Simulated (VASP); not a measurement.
# The band structure of GaN

GaN, hexagonal, space group P6₃mc (No. 186), with a = 3.189 Å and c = 5.186 Å. The plot shows bands calculated in VASP with the r²SCAN functional and spin–orbit coupling (a plane-wave cutoff of 460 eV and 9 × 9 × 4 k-points). Dots are the computed points. Zero is the top of the valence band.

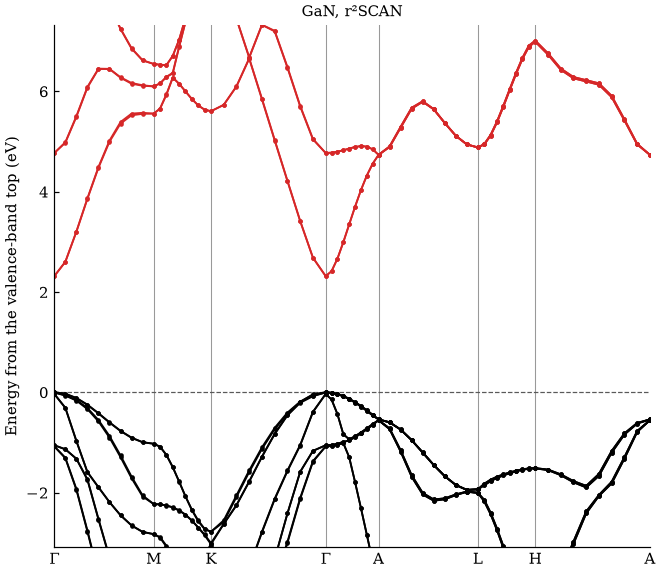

Both band edges lie at Γ on this path. The smallest gap on the path, 2.32 eV, is a vertical one to within 0.01 eV.

| point | highest filled (eV) | lowest empty (eV) | difference (eV) |
| --- | --- | --- | --- |
| Γ | 0.00 | 2.32 | 2.32 |
| M | −1.03 | 5.56 | 6.58 |
| K | −2.78 | 5.60 | 8.39 |
| A | −0.54 | 4.73 | 5.28 |
| L | −1.93 | 4.88 | 6.82 |
| H | −1.51 | 6.99 | 8.50 |

Measured cost: 2.1 min on 8 MPI ranks of Intel Xeon 6975P-C (Granite Rapids), shared host (VASP, SCF and bands, r2SCAN, spin-orbit, GaN, 4 atoms, k-mesh 9×9×4, cutoff 460 eV).
